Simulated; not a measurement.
# KBr: thermal expansion from first principles

KBr (space group Fm3̄m, No. 225), with a = 6.372 Å. Computed with LDA phonons from the program in the quasi-harmonic approximation.

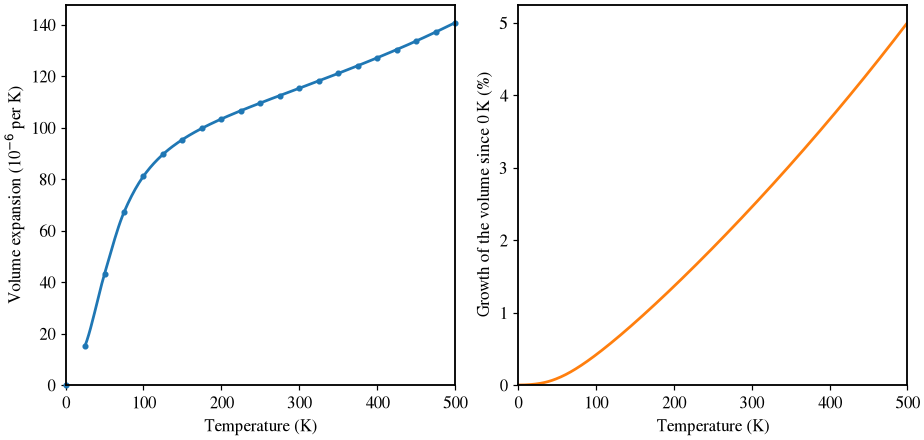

At 300 K the volume grows by 115.3 × 10⁻⁶ per kelvin, which is 38.4 × 10⁻⁶ for a length. From 0 to 500 K the volume grows by 5.00 % in all. The quasi-harmonic approximation behind this lets the phonons depend on the volume and on nothing else, which fails near melting.

Run time: 51 s on 4 threads of Intel Xeon Platinum 8488C (Sapphire Rapids), shared host (DFPT phonons, LDA, KBr, 2 atoms, k-mesh 8×8×8, cutoff 420 eV, q-mesh 4×4×4).
